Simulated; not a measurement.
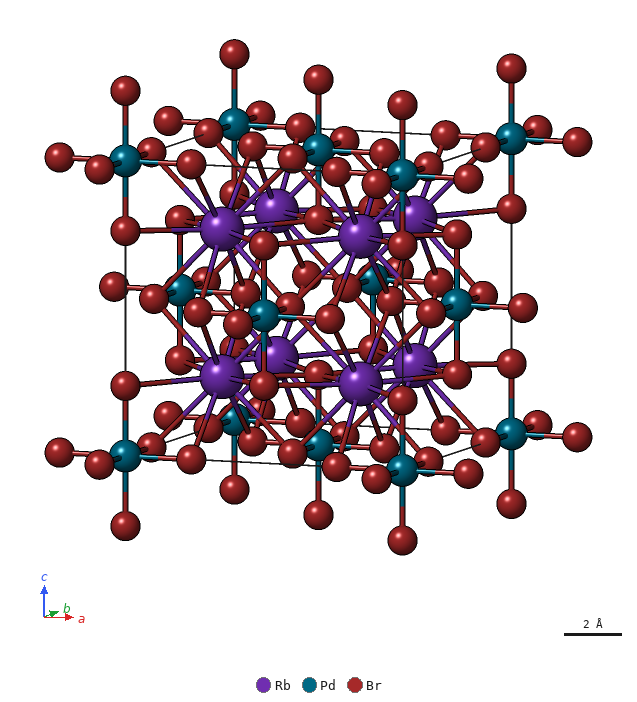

Fig. 1: The structure (ball-and-stick view of the cell 4 times as large as that of the calculation, set on its symmetry axes, seen slightly off an axis; bonded neighbours outside the cell are drawn too). An atom can appear more than once, as a periodic image.

# Dielectric-response calculation, with input and output: Rb2PdBr6

The run: dielectric-response calculation of Rb2PdBr6 (Fm-3m, 9 atoms in the cell). Method and program: DFT, r2SCAN, plane waves, PAW, no spin polarisation.

The structure derives from an entry of the Crystallography Open Database. The geometry comes from this level: r2SCAN.

**What the program printed**
```
Engine: dft, x86_64-unknown-linux-gnu
Pseudopotentials: kind: paw
Pseudopotential: Rb, paw, valence charge 9, recommended cutoff 500 eV (meta_gga), Rb.paw
Pseudopotential: Pd, paw, valence charge 18, recommended cutoff 500 eV (meta_gga), Pd.paw
Pseudopotential: Br, paw, valence charge 7, recommended cutoff 500 eV (meta_gga), Br.paw
Functional definition: r2SCAN
  parameter k0 = 0.174
  parameter k1 = 0.065
  parameter a1 = 4.9479
  exchange = r2scan_x(k0 = k0, k1 = k1, a1 = a1)
  correlation = r2scan_c
Crystal: 9 atoms, lattice volume = 288.172 Å³
Basis set: ecut = 500 eV, 7391 PW (Γ), exchange–correlation on 240×240×240 points (64 copies of the dense FFT grid, shifted against one another)
Bands: 48, of which v1, the nominal top of the filled ones, is band 39 counted from 1 (38 counted from 0)
Symmetry: 48 space group operations
k-points: 13 of 64 (irreducible under 8 space group operations, time reversal used)
Non-local potential: Rb, projectors of the file, l = 0: 3, l = 1: 2, l = 2: 2
Non-local potential: Pd, projectors of the file, l = 0: 2, l = 1: 2, l = 2: 2, l = 3: 1
Non-local potential: Br, projectors of the file, l = 0: 2, l = 1: 2, l = 2: 2
PAW form: soft (Blöchl's): semilocal exchange-correlation on the pseudo side does not see the compensation charge
PAW frozen core: Rb, regenerated for the run's functional (the file was generated under x = pbe(κ = 0.804, μ = 0.2195149727645171), c = pbe(β = 0.06672455060314922))
PAW frozen core: Pd, regenerated for the run's functional (the file was generated under x = pbe(κ = 0.804, μ = 0.2195149727645171), c = pbe(β = 0.06672455060314922))
PAW frozen core: Br, regenerated for the run's functional (the file was generated under x = pbe(κ = 0.804, μ = 0.2195149727645171), c = pbe(β = 0.06672455060314922))
PAW one-centre angular grid: Rb, 302 points (default); XC on 160 Gauss nodes
PAW one-centre angular grid: Pd, 590 points (default); XC on 160 Gauss nodes
PAW one-centre angular grid: Br, 302 points (default); XC on 160 Gauss nodes
Initial density: superposition of atomic densities (neutral atoms: chi_scale 0, normalization atom), corrected by the library's trained network
Initial wavefunctions: pseudopotential atomic-orbital guess
Functional: x = r2scan, c = r2scan; τ floored in thin density (d = 2e-4 eV/Å³)
SCF iter   1: F=—  HF=-30309.172904 eV  |F-HF|=—  |Δ(HF+E_count)|=         —  Δρ=5.47e-3  dr2=8.84e-2  dr2_τ=9.51e-2  ethr=1.77e-3  ⟨swp⟩=4.0  Hψ=2549  notcnv=0  defer=90
preconditioner: auto → Resta (q_TF=auto, 2.194 Å⁻¹)  ε∞=3.2  [insulator: Δε(μ)=0.785 eV  Ē_g=11.910 eV  n_scr=58 (ndim 8)  ℏωp=17.8 eV  f_vac=0.026  ε∞_Penn≈3.2]
SCF iter   2: F=—  HF=-30309.251428 eV  |F-HF|=—  |Δ(HF+E_count)|=   7.85e-2  Δρ=3.76e-3  dr2=4.93e-2  dr2_τ=7.41e-3  ethr=1.13e-4  ⟨swp⟩=3.0  Hψ=1273  notcnv=0  defer=91
SCF iter   3: F=—  HF=-30309.245616 eV  |F-HF|=—  |Δ(HF+E_count)|=   5.81e-3  Δρ=1.77e-3  dr2=4.01e-3  dr2_τ=4.58e-4  ethr=6.32e-5  ⟨swp⟩=2.2  Hψ=885  notcnv=0  defer=91
SCF iter   4: F=—  HF=-30309.246441 eV  |F-HF|=—  |Δ(HF+E_count)|=   8.25e-4  Δρ=3.02e-4  dr2=2.53e-4  dr2_τ=2.15e-5  ethr=5.14e-6  ⟨swp⟩=2.9  Hψ=1105  notcnv=0  defer=91
SCF iter   5: F=—  HF=-30309.246601 eV  |F-HF|=—  |Δ(HF+E_count)|=   1.60e-4  Δρ=1.04e-4  dr2=3.78e-5  dr2_τ=1.43e-6  ethr=3.25e-7  ⟨swp⟩=2.1  Hψ=1100  notcnv=0  defer=91
SCF iter   6: F=—  HF=-30309.246607 eV  |F-HF|=—  |Δ(HF+E_count)|=   6.11e-6  Δρ=1.91e-5  dr2=1.90e-6  dr2_τ=1.24e-7  ethr=4.85e-8  ⟨swp⟩=3.0  Hψ=1202  notcnv=0  defer=89
SCF iter   7: F=—  HF=-30309.246484 eV  |F-HF|=—  |Δ(HF+E_count)|=   1.23e-4  Δρ=4.14e-6  dr2=1.45e-7  dr2_τ=2.69e-9  ethr=2.44e-9  ⟨swp⟩=2.8  Hψ=1057  notcnv=0  defer=87
SCF iter   8: F=—  HF=-30309.246484 eV  |F-HF|=—  |Δ(HF+E_count)|=   5.93e-8  Δρ=1.17e-6  dr2=5.37e-9  dr2_τ=3.03e-10  ethr=1.86e-10  ⟨swp⟩=2.0  Hψ=857  notcnv=0  defer=87
SCF iter   9: F=—  HF=-30309.246484 eV  |F-HF|=—  |Δ(HF+E_count)|=   2.18e-9  Δρ=1.86e-7  dr2=1.37e-10  dr2_τ=8.90e-12  ethr=6.88e-12  ⟨swp⟩=2.0  Hψ=1062  notcnv=0  defer=87
SCF iter  10: F=-30309.246484 eV  HF=-30309.246484 eV  |F-HF|=1.46e-11  |Δ(HF+E_count)|=  2.44e-10  Δρ=4.22e-8  dr2=5.41e-12  dr2_τ=6.42e-13  ethr=1.00e-12  ⟨swp⟩=17.4  Hψ=3392  notcnv=0
SCF 1 converged in 10 iterations: F = -30309.246484 eV  dr2 = 5.41e-12
  greatest PAW one-centre occupation: 1.003 electrons in one spin orbital (limit 2), on the Pd atom at site 2 (counted from 0), in its partial waves of l = 0
the response reads at least the filled bands of the reference SCF and the lowest empty band at each k-point, and that SCF's band table does not vouch for those bands. The notice of the band table in this run's record says why
NSCF: frozen V_eff on 1 k-points
DFPT response loops at Γ: preconditioner auto → Resta (q_TF=auto, 2.194 Å⁻¹)  ε∞=9.2 (no band partly filled); β = 1.00, the filter's whole step (`scf.mixing.beta` (0.50) is not read by the response loops at its default; to damp them type it under 1.00, their step now; it binds the ground state too); Broyden in place of MSR1
── the response to a field inside a basis, on 4×4×4 k-points: an SCF that follows is theirs, and a resumed run solves both again ──
Bands: 40, of which v1, the nominal top of the filled ones, is band 39 counted from 1 (38 counted from 0)
k-points: 10 of 64 (irreducible under 12 space group operations)
Initial density: handed on by an earlier stage of this run
Initial wavefunctions: pseudopotential atomic-orbital guess (no wavefunctions were taken with the density)
Eigensolver: Dense (10 Hₖ)
SCF iter   1: F=—  HF=-30308.943126 eV  |F-HF|=—  |Δ(HF+E_count)|=         —  Δρ=2.37e-4  dr2=9.11e-5  dr2_τ=2.68e-5  ethr=1.00e-1
preconditioner: auto → Resta (q_TF=auto, 2.194 Å⁻¹)  ε∞=8.0  [insulator: Δε(μ)=0.864 eV  Ē_g=6.709 eV  n_scr=58 (ndim 8)  ℏωp=17.8 eV  f_vac=0.026  ε∞_Penn≈8.0]
SCF iter   2: F=—  HF=-30308.943267 eV  |F-HF|=—  |Δ(HF+E_count)|=   1.41e-4  Δρ=1.38e-4  dr2=3.85e-5  dr2_τ=5.02e-6  ethr=1.17e-7
SCF iter   3: F=—  HF=-30308.943296 eV  |F-HF|=—  |Δ(HF+E_count)|=   2.87e-5  Δρ=7.89e-5  dr2=1.82e-5  dr2_τ=1.69e-6  ethr=4.94e-8
SCF iter   4: F=—  HF=-30308.943299 eV  |F-HF|=—  |Δ(HF+E_count)|=   2.92e-6  Δρ=1.19e-5  dr2=6.22e-7  dr2_τ=2.25e-8  ethr=2.33e-8
SCF iter   5: F=-30308.943299 eV  HF=-30308.943299 eV  |F-HF|=1.94e-8  |Δ(HF+E_count)|=   4.95e-7  Δρ=3.74e-6  dr2=7.15e-8  dr2_τ=6.82e-9  ethr=7.97e-10
SCF 1 converged in 5 iterations: F = -30308.943299 eV  dr2 = 7.15e-8
DFPT response loops at Γ: preconditioner auto → Resta (q_TF=auto, 2.194 Å⁻¹)  ε∞=8.3 (no band partly filled); β = 1.00, the filter's whole step (`scf.mixing.beta` (0.50) is not read by the response loops at its default; to damp them type it under 1.00, their step now; it binds the ground state too); Broyden in place of MSR1
SCF converged after 10 iterations
Free energy (F): -30309.246484 eV
Harris-Foulkes:  -30309.246484 eV  (|F-HF|=1.46e-11)
Internal energy: -30309.246484 eV  (E = F + TS)
E sigma→0 (E₀):  -30309.246484 eV
Fermi energy:    2.769761 eV
--- Per-component energies (eV) ---
  E_band       = -737.360234
  E_kinetic    = 1699.526098
  E_local      = -6754.850972  (includes V_loc(G=0)·N_el)
  E_nonlocal   = 979.346319
  E_hartree    = 2486.688908
  E_xc         = -1912.541378
  E_vxc        = -1219.040651  (∫ρ·V_xc dr)
  E_paw        = -22661.332097  (= ΣΔE_a)
  E_vpaw       = -483.687609  (= ΣTr[D̂ρ^β])
  E_aug_tail   = 0.000110  (compensation charges beyond the density's cutoff)
  E_vtau       = 67.968674  (kinetic-family band-sum trace: ∫τ·v_τ [+ j·A + Jᵃ·Aᵃ] dr)
  E_ewald      = -4144.388369
  E_core_change = -1.695104  (= ΣΔE_core)
  E_smearing   = -0.000000  (= −TS)
  E_closure    = -0.000000  (closes the sum)
  Σ components = -30309.246484   (vs F -30309.246484, Δ=0.00e0)
--- Band table (eV; the first three rows and the last of 13) ---
  k-point 0: bands = ["-84.6727", "-49.5084", "-49.5084", "-49.5084", "-22.9593", "-22.9561", "-11.7634", "-11.1024", "-11.1024", "-11.1024", "-10.9739", "-10.9739", "-6.5503", "-6.5503", "-6.5503", "-6.5065", "-6.5065", "-6.5065", "-1.6689", "-1.4377", "-1.4377", "-0.9903", "-0.9903", "-0.9903", "-0.0362", "-0.0362", "-0.0362", "1.5388", "1.5388", "1.5388", "1.8691", "1.8691", "1.8691", "2.3857", "2.3857", "2.3857", "2.7698", "2.7698", "2.7698", "4.5295", "4.5295", "8.2592", "8.8031", "9.3593", "9.3593", "9.3936", "10.2473", "10.2473"]
  k-point 1: bands = ["-84.6727", "-49.5084", "-49.5084", "-49.5084", "-22.9588", "-22.9565", "-11.7166", "-11.1744", "-11.0858", "-11.0858", "-10.9949", "-10.9949", "-6.5360", "-6.5360", "-6.5143", "-6.5045", "-6.5045", "-6.4874", "-1.5105", "-1.5105", "-1.4699", "-0.9886", "-0.9595", "-0.9595", "-0.1658", "0.2107", "0.2107", "1.4439", "1.4439", "1.4456", "1.8612", "1.8612", "1.9666", "1.9724", "2.3380", "2.3380", "2.5364", "2.5364", "2.6412", "4.3628", "4.3628", "8.8529", "9.3918", "9.7992", "9.8029", "9.8029", "10.5003", "10.8239"]
  k-point 2: bands = ["-84.6727", "-49.5084", "-49.5084", "-49.5084", "-22.9576", "-22.9576", "-11.6541", "-11.2616", "-11.0447", "-11.0447", "-11.0405", "-11.0405", "-6.5149", "-6.5149", "-6.5093", "-6.5093", "-6.4739", "-6.4727", "-1.5715", "-1.5715", "-1.2715", "-0.9243", "-0.9243", "-0.8971", "-0.3376", "0.4862", "0.4862", "1.2397", "1.3822", "1.3822", "1.6652", "1.8258", "1.8258", "2.1263", "2.2126", "2.2126", "2.3229", "2.3229", "2.4509", "4.2324", "4.2324", "9.7558", "9.9408", "10.4871", "10.5094", "10.6021", "10.6021", "10.8293"]
  k-point 12: bands = ["-84.6727", "-49.5084", "-49.5084", "-49.5084", "-22.9576", "-22.9576", "-11.6205", "-11.2245", "-11.1209", "-11.1209", "-11.0126", "-11.0092", "-6.4971", "-6.4971", "-6.4896", "-6.4874", "-6.4831", "-6.4828", "-1.7248", "-1.5419", "-0.9823", "-0.9819", "-0.9819", "-0.8752", "0.2367", "0.3068", "0.3068", "1.3191", "1.3191", "1.5014", "1.5014", "1.5940", "1.9009", "1.9372", "2.1100", "2.1100", "2.1311", "2.4253", "2.4253", "3.8063", "4.2992", "10.6157", "10.8043", "10.8043", "10.9720", "11.2623", "11.3030", "11.3030"]
--- Dielectric response (ions clamped): 3 representative field directions + reference, inside a basis on a mesh of 64 k-points (Σ response iterations 18) ---
  ε∞ (high-frequency dielectric tensor):
        4.516224     0.000000    -0.000000
        0.000000     4.516224     0.000000
       -0.000000     0.000000     4.516224
  Born effective charges Z* (e; rows j = field, columns β = displacement):
    site 0:
         1.25077   -0.00000    0.00000
         0.00000    1.25077   -0.00000
         0.00000    0.00000    1.25077
    site 1:
         1.25077    0.00000    0.00000
         0.00000    1.25077    0.00000
        -0.00000   -0.00000    1.25077
    site 2:
         1.08301   -0.00000    0.00000
         0.00000    1.08301    0.00000
         0.00000    0.00000    1.08301
    site 3:
        -1.59465   -0.00000   -0.00000
        -0.00000   -0.09882    0.00000
         0.00000    0.00000   -0.09882
    site 4:
        -0.09882    0.00000    0.00000
         0.00000   -1.59465   -0.00000
         0.00000    0.00000   -0.09882
    site 5:
        -1.59465   -0.00000   -0.00000
        -0.00000   -0.09882    0.00000
         0.00000    0.00000   -0.09882
    site 6:
        -0.09882    0.00000   -0.00000
         0.00000   -1.59465   -0.00000
        -0.00000    0.00000   -0.09882
    site 7:
        -0.09882    0.00000    0.00000
        -0.00000   -0.09882    0.00000
         0.00000   -0.00000   -1.59465
    site 8:
        -0.09882    0.00000    0.00000
        -0.00000   -0.09882    0.00000
        -0.00000    0.00000   -1.59465
  Z* charge neutrality: 3.875e-3 e pre-enforcement
  solved inside a basis spanned on kpoints, on 4×4×4 k-points, its susceptibility summed on 8×8×8: ε∞ is read to err by 3.3e-2, Z* by 2.1e-2 e (field_mesh: kpoints solves on kpoints); Z* is corrected for what the basis lacks
```

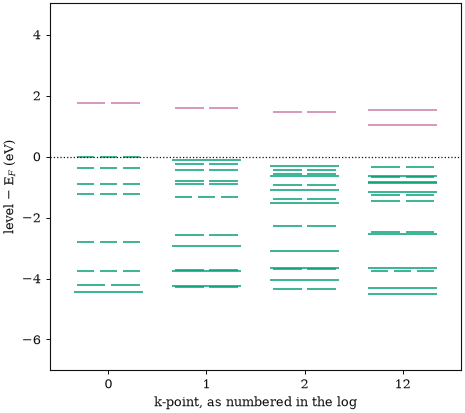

Fig. 2: Kohn–Sham levels near the Fermi level (dotted) at the few k-points that the log prints; levels within 0.02 eV of each other stand side by side. Among these points the highest filled and lowest empty levels are 1.04 eV apart; the gap on the full mesh, 0.71 eV, has an edge at a point that isn't printed.

This output came from the following input.

**The input**
```yaml
crystal:
  lattice:
    - [0.0, 5.2425257569, 5.2425257569]
    - [5.2425257569, 0.0, 5.2425257569]
    - [5.2425257569, 5.2425257569, 0.0]
  atoms:
    - { symbol: Rb, position: [0.25, 0.25, 0.25] }
    - { symbol: Rb, position: [0.75, 0.75, 0.75] }
    - { symbol: Pd, position: [0.0, 0.0, 0.0] }
    - { symbol: Br, position: [0.7625190888, 0.2374809112, 0.2374809112] }
    - { symbol: Br, position: [0.2374809112, 0.7625190888, 0.2374809112] }
    - { symbol: Br, position: [0.2374809112, 0.7625190888, 0.7625190888] }
    - { symbol: Br, position: [0.7625190888, 0.2374809112, 0.7625190888] }
    - { symbol: Br, position: [0.2374809112, 0.2374809112, 0.7625190888] }
    - { symbol: Br, position: [0.7625190888, 0.7625190888, 0.2374809112] }
kpoints:
  mp_grid: { grid: [4, 4, 4] }
hamiltonian:
  xc: r2scan
scf:
  occupations: { method: fixed }
dielectric: {}
```

**Summary**

| quantity | value |
| --- | --- |
| outcome | converged |
| space group (tolerance 0.01 Å) | Fm-3m (225) |
| electrons treated | 78 |
| free energy | −30309.2465 eV |
| Fermi energy | 2.770 eV |
| gap on the k-point mesh | 0.71 eV |
| ε∞ (xx, yy, zz) | 4.52, 4.52, 4.52 |
| Born charges (mean of the diagonal) | Rb1, Rb2 (1.25 e); Pd3 (1.08 e); all 6 Br atoms (−0.60 e) |
| hardware | 1 × NVIDIA H100 80GB HBM3, 2 threads of AMD EPYC (Zen 3), 1656 GiB of memory available, shared host |
| wall time | 2.3 min (CPU time 3.2 min) |
| peak memory | 5.4 GiB |
